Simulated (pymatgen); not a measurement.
# Na₃Cu₂SbO₆: X-ray and neutron lines compared

Na₃Cu₂SbO₆ (space group C2/m, No. 12); a = 5.879 Å, b = 8.944 Å, c = 5.955 Å and β = 114.9° (computed by DFT). The two patterns below are simulations from the same structure, for X-rays of 1 Å and neutrons of 1 Å (without magnetic scattering). The axis Q = 4π sin θ/λ doesn’t depend on the wavelength, so lines of the same planes stand at the same place.

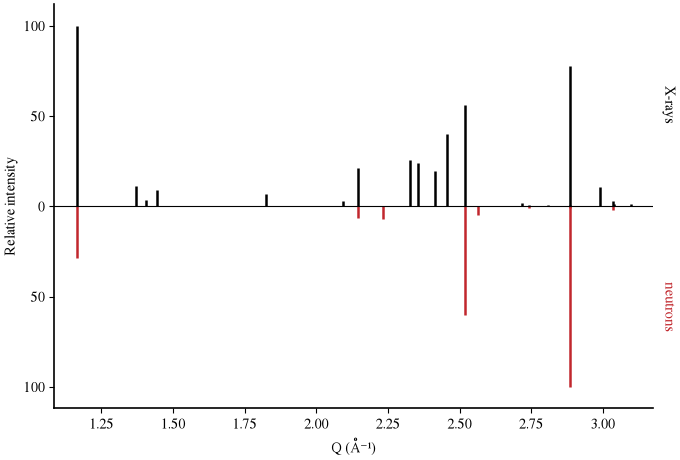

In the range that both cover, (001) (d = 5.403 Å) is the strongest line with X-rays and (131) (d = 2.176 Å) with neutrons. (001) goes from 100 % with X-rays to 29 % with neutrons. X-rays scatter from electrons, so Sb with 51 of them outweighs O with 8, and the atoms' scattering falls off towards high Q. Neutrons scatter from nuclei, without such a fall-off, and with scattering lengths that have nothing to do with the number of electrons: 5.6 fm for Sb, 7.7 fm for Cu, 3.6 fm for Na and 5.8 fm for O. Both patterns are scaled to their strongest line in the range shown; lines under about 0.5 % are missing.

What the underlying runs cost (pymatgen, Na3Cu2SbO6), all on 1 thread of Arm Neoverse V2, shared host:

| run | wall time |
| --- | --- |
| X-ray powder pattern | 1.4 s |
| neutron powder pattern | 1.4 s |
